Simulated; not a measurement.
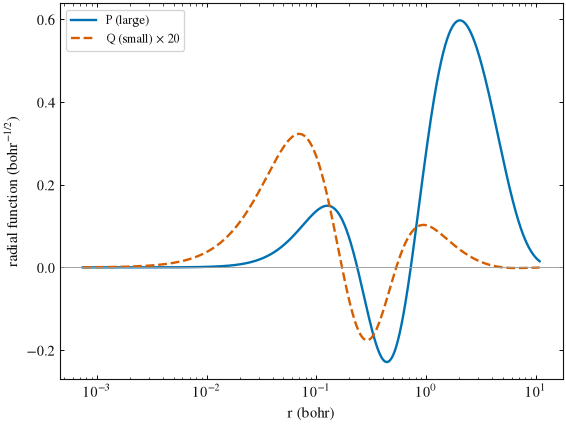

Er⁺ (Z = 68, 67 electrons); electrons: [Xe] 4f12 5d1 (4f5/2: 6, 4f7/2: 6, 5d3/2: 1). The calculation used the in-house radial solver at this level: Dirac Kohn-Sham, relativistic LDA (MacDonald-Vosko exchange, VWN5 correlation), spin-unpolarised, spherical densities, finite nucleus.

The plot shows the large and small radial components of one occupied spinor.

Which spinor (n, l, j) is it?

Answer. It is 5d3/2. The spinor has κ = 2: the large component has l = 2 and 2 radial nodes (r = 0.235 and 0.724 bohr), the small one has l = 1. The small component carries 0.0057 % of the norm; ⟨r⟩ = 2.89 bohr and the eigenvalue is −6.03 eV. The nodes of P give n − l − 1 and its extent picks the shell; Q has as many nodes as P for κ < 0 and one more for κ > 0.

The run behind this needed 0.15 s of wall time on one thread (processor not recorded).
